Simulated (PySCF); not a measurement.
# One shape, several levels: triplet H2O

Aim: a comparison of 6 runs (UHF/STO-3G, U-r2SCAN/aug-cc-pVTZ, U-wB97X/aug-cc-pVTZ, UB2PLYP/aug-cc-pVTZ, UPBE0/aug-cc-pVTZ, USVWN5/aug-cc-pVTZ) of triplet H2O. Input form: a Python script.

The results are computed with PySCF 2.14.0.

4 further runs of the same task are left out: 4 set aside as unsound or not needed.

**Experimental background.**

The water molecule has been measured as vapour, isolated in solid neon, and enclosed singly in $\mathrm{C_{60}}$, where the cage alters its properties.

Infrared absorption of solid $\mathrm{H_2O@C_{60}}$ at 5 K puts the bending fundamental $\nu_2$ at $1569.2\ \mathrm{cm^{-1}}$ for ortho and $1571.0\ \mathrm{cm^{-1}}$ for para water, and the symmetric stretch $\nu_1$ at $3573.2$ and $3573.7\ \mathrm{cm^{-1}}$ respectively [2]. The antisymmetric stretch $\nu_3$, an average of two rovibrational lines, is $3659.6\ \mathrm{cm^{-1}}$ [2]. Combination bands lie at $5205.2$ ($\nu_2+\nu_3$), $6716.6$ ($2\nu_2+\nu_3$, 10 K) and $7065.8\ \mathrm{cm^{-1}}$ ($\nu_1+\nu_3$) [2]. The overtones $2\nu_2$, $3105.5\ \mathrm{cm^{-1}}$ at 10 K, and $2\nu_1$, $7027.0\ \mathrm{cm^{-1}}$, are estimates from para lines less their rotational energy [2]. Relative to free water, the cage lowers the bend and its overtone by 1.6% and the other frequencies by about 2.4% [2]. In solid neon at 6.5 K, a water band in the bending region appears at $1595.9\ \mathrm{cm^{-1}}$ [3]. Anharmonicity places the fundamentals of free water below its harmonic wavenumbers, by roughly $180\ \mathrm{cm^{-1}}$ for the stretches and $50\ \mathrm{cm^{-1}}$ for the bend, and the cage shift is additional.

The caged molecule also absorbs at $110\ \mathrm{cm^{-1}}$ through quantised motion of its centre of mass [2]. Fitted ground-state rotational constants, which absorb translation–rotation coupling, are $A=24.15\pm0.17$, $B=15.3\pm0.8$ and $C=8.48\pm0.07\ \mathrm{cm^{-1}}$ [2]. The dipole moment is $0.50\pm0.05$ D from infrared intensities, against $0.51\pm0.05$ D from earlier dielectric measurements [2]. Both are about a quarter of the free-molecule value, a reduction ascribed to the opposing dipole induced in the cage [2].

For $\mathrm{H_2{}^{17}O}$ vapour at 0.1–0.3 Pa, Lamb-dip spectroscopy gives $216698971.73\pm0.02$ MHz for the $1_{11}\leftarrow0_{00}$ line of the $(200)\leftarrow(000)$ overtone, with hyperfine structure removed [4]. This is a single rovibrational line, not the band origin. The $^{17}\mathrm{O}$ quadrupole coupling constants in the excited (200) state are $\chi_{aa}=-8.86\pm0.09$ and $\chi_{bb}=-1.86\pm0.14$ MHz, with $3\sigma$ uncertainties [4].

Electron impact gives an appearance energy of $12.6\pm0.5$ eV for $\mathrm{H_2O^+}$, measured on residual water from a copper carboxylate sample [5]. Emission from excited $\mathrm{H_2O^+}$ in high bending levels begins at $15.8\pm0.3$ eV, compared with an earlier $15.0\pm0.5$ eV [1]; these are not lowest ionisation energies.

Dissociation to $\mathrm{OH}(A\,^2\Sigma^+)$ has an emission threshold of $9.4\pm0.3$ eV, just above the thermochemical minimum, while an earlier measurement gave $9.0\pm0.3$ eV [1]. The two agree within their uncertainties. Balmer-$\alpha$ emission from the hydrogen fragment starts at $17.74\pm0.3$ eV, and emission from $\mathrm{OH^+}(A\,^3\Pi)$ at about $23.0\pm0.3$ eV [1]. The latter exceeds its thermochemical minimum by more than 1 eV, so it is better read as an onset of detectable emission than as a reaction energy.

Sources

[1] "Diagnostics of collisions between electrons and water molecules in near-ultraviolet and visible wavelengths" (2019, arXiv:1909.08878)
[2] "Infrared spectroscopy of endohedral water in C$_{60}$" (2021, arXiv:2102.06389)
[3] "Separate silicate and carbonaceous solids formed from mixed atomic and molecular species diffusing in neon ice" (2020, arXiv:2002.10728)
[4] "Hyperfine-Resolved Near-Infrared Spectra of H217O" (2021, doi:10.1021/acs.jpca.1c05681)
[5] "Electron interaction with copper(II) carboxylate compounds" (2018, doi:10.3762/bjnano.9.38)

The runs below aren't set against these values.

## 1. Starting point

H2O: 3 atoms, total charge 0, spin state triplet. SMILES of the parent species: `O`. The coordinates come from a PBE0-D4/def2-TZVP relaxation. That shape belongs to the parent species and isn't relaxed for this state.

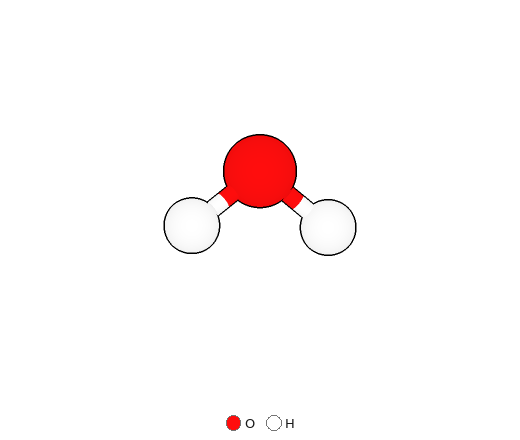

The structure, seen from a chosen angle (oxygen red, hydrogen white).

## 2. A single-point energy at UHF/STO-3G (run 1)

Contents of calc.py:

```python
from pyscf import gto, scf

molecule = gto.M(
    atom='O -0.302700 0.200200 -0.140600; H 0.466500 0.548400 0.315300; H -0.163800 -0.748600 -0.174700',
    basis='sto-3g',
    max_memory=1860,
    spin=2,
    verbose=4,
)

mf = scf.UHF(molecule)
mf.conv_tol = 1e-10
mf.kernel()
if not mf.converged:
    mf = mf.newton().run(mf.mo_coeff, mf.mo_occ)

e_final = mf.e_tot
print('E(%s) = %.9f' % ('HF', e_final))
```

Launch:

```sh
$ OMP_NUM_THREADS=1 python calc.py
```

Standard output:

```text
PySCF version 2.14.0

[... 38 lines left out ...]
WARN: HOMO 0.42352693374909 >= LUMO -0.392597709042322
[... 30 lines left out ...]
converged SCF energy = -74.5835834134252  <S^2> = 2.0054422  2S+1 = 3.0036259
E(HF) = -74.583583413
```

It took 0.44 s on 1 thread of Arm Neoverse V2, shared host; peak memory 0.1 GiB.

## 3. A single-point energy at U-r2SCAN/aug-cc-pVTZ (run 2)

Contents of job.py:

```python
from pyscf import gto, dft

mol = gto.M(
    atom='''
O     -0.572020     0.378323    -0.265695
H      0.881557     1.036326     0.595831
H     -0.309537    -1.414649    -0.330135
''',
    basis='aug-cc-pvtz',
    unit='bohr',
    spin=2,
    charge=0,
    max_memory=1860,
    verbose=4,
)

calc0 = dft.UKS(mol)
calc0.xc = 'r2scan'
calc0.conv_tol = 1e-10
calc0.grids.level = 5
calc0.kernel()
if not calc0.converged:
    calc0 = calc0.newton().run(calc0.mo_coeff, calc0.mo_occ)

energy = calc0.e_tot
print('E = %.10f Eh' % energy)
```

Launch:

```sh
$ OMP_NUM_THREADS=1 python job.py
```

Standard output:

```text
PySCF version 2.14.0

[... 61 lines left out ...]
[... the frontier-level lines of each cycle are left out ...]
[... 11 lines left out ...]
[... 11 lines left out ...]
[... 11 lines left out ...]
[... 1 line left out ...]
cycle= 8 E= -76.1665038224778  delta_E= -8.24e-10  |g|= 4.88e-06  |ddm|= 7.58e-05


cycle= 9 E= -76.1665038224959  delta_E= -1.81e-11  |g|= 9.06e-07  |ddm|= 1.27e-05


Extra cycle  E= -76.1665038224965  delta_E= -5.54e-13  |g|= 7.71e-07  |ddm|= 3.59e-06
converged SCF energy = -76.1665038224965  <S^2> = 2.0034204  2S+1 = 3.0022794
E = -76.1665038225 Eh
```

It took 18 s on 1 thread of Arm Neoverse V2, shared host; peak memory 0.48 GiB.

## 4. A single-point energy at U-wB97X/aug-cc-pVTZ (run 3)

Contents of run.py:

```python
from pyscf import gto, dft

molecule = gto.Mole()
molecule.atom = '''
O     -0.572020     0.378323    -0.265695
H      0.881557     1.036326     0.595831
H     -0.309537    -1.414649    -0.330135
'''
molecule.verbose = 4
molecule.basis = 'aug-cc-pvtz'
molecule.max_memory = 1860
molecule.unit = 'bohr'
molecule.spin = 2
molecule.charge = 0
molecule.build()

mf = dft.UKS(molecule, xc='wb97x')
mf.conv_tol = 1e-10
mf.grids.level = 5
mf.kernel()
if not mf.converged:
    mf = mf.newton().run(mf.mo_coeff, mf.mo_occ)

energy = mf.e_tot
print(f'total energy: {energy:.8f} hartree')
```

Launch:

```sh
$ OMP_NUM_THREADS=1 python run.py
```

Standard output:

```text
PySCF version 2.14.0

[... 57 lines left out ...]
[... the frontier-level lines of each cycle are left out ...]
[... 11 lines left out ...]
[... 11 lines left out ...]
[... 11 lines left out ...]
[... 11 lines left out ...]
[... 1 line left out ...]
cycle= 10 E= -76.1694632351367  delta_E= -1.48e-09  |g|= 3.49e-06  |ddm|= 0.000195


cycle= 11 E= -76.1694632351679  delta_E= -3.12e-11  |g|= 8.05e-07  |ddm|= 2.63e-05


Extra cycle  E= -76.1694632351693  delta_E= -1.42e-12  |g|= 4.14e-07  |ddm|= 2.62e-06
converged SCF energy = -76.1694632351693  <S^2> = 2.0027533  2S+1 = 3.001835
total energy: -76.16946324 hartree
```

Run time: 11 s. Hardware: 1 thread of Arm Neoverse V2, shared host; peak memory 0.43 GiB.

Runs 4 to 5 aren't shown in full; the table further down has their settings and results.

## 5. The energy at USVWN5/aug-cc-pVTZ (run 6)

Contents of job.py:

```python
from pyscf import gto, dft

system = gto.M(
    atom='''
O       -0.302700       0.200200      -0.140600
H        0.466500       0.548400       0.315300
H       -0.163800      -0.748600      -0.174700
''',
    verbose=3,
    spin=2,
    charge=0,
    basis='aug-cc-pvtz',
    max_memory=1860,
)

mf = dft.UKS(system, xc='svwn')
mf.conv_tol = 1e-10
mf.grids.level = 5
mf.kernel()
if not mf.converged:
    mf = mf.newton().run(mf.mo_coeff, mf.mo_occ)

e_tot = mf.e_tot
print('E = %.10f Eh' % e_tot)
```

Launch:

```sh
$ OMP_NUM_THREADS=1 python job.py
```

Standard output:

```text
WARN: HOMO -0.0452786964700209 >= LUMO -0.406092087319525

WARN: HOMO -0.131954667621081 >= LUMO -0.443781258508016

WARN: HOMO -0.1165695517095 >= LUMO -0.436230245972061

WARN: HOMO -0.111586285261742 >= LUMO -0.418606498609286

WARN: HOMO -0.113021153365827 >= LUMO -0.422086314278248

WARN: HOMO -0.113260686894447 >= LUMO -0.422595354640732

WARN: HOMO -0.113238153147064 >= LUMO -0.422543727571929

WARN: HOMO -0.113240112259586 >= LUMO -0.422545319562147

WARN: HOMO -0.113239908545451 >= LUMO -0.422545393919982

WARN: HOMO -0.113239904135764 >= LUMO -0.422545383347588

converged SCF energy = -75.6334583445388  <S^2> = 2.0011217  2S+1 = 3.0007477
E = -75.6334583445 Eh
```

Wall time 5.4 s (1 thread of Arm Neoverse V2, shared host); peak memory 0.29 GiB.

## 6. Overview of the runs

```
run                 level  integration grid  frozen core orbitals  energy (Eh)  dipole moment (D)   ⟨S²⟩  wall time
  1            UHF/STO-3G                 –                     –   -74.583583               0.02  2.005     0.44 s
  2  U-r2SCAN/aug-cc-pVTZ                 5                     –   -76.166504               1.32  2.003       18 s
  3   U-wB97X/aug-cc-pVTZ                 5                     –   -76.169463               1.48  2.003       11 s
  4   UB2PLYP/aug-cc-pVTZ                 5                     1   -76.150660               1.27  2.003      8.7 s
  5     UPBE0/aug-cc-pVTZ                 5                     –   -76.122670               1.27  2.002      7.5 s
  6    USVWN5/aug-cc-pVTZ                 5                     –   -75.633458               1.11  2.001      5.4 s
```

## 7. Summary of results

```
                                 quantity         value
                      run 6: total energy  -75.63346 Eh
                     run 6: dipole moment        1.11 D
run 6: HOMO energy (highest over α and β)      -3.08 eV
                              run 6: ⟨S²⟩         2.001
```

**Reading.** The dipole moment (its size) runs from 0.02 D (UHF/STO-3G) to 1.48 D (U-wB97X/aug-cc-pVTZ). The two ends differ in method and basis. Totals of different functionals can't be ranked against each other. In run 1 the basis is minimal, so the values are rough. All runs together took 52 s, the longest 18 s.
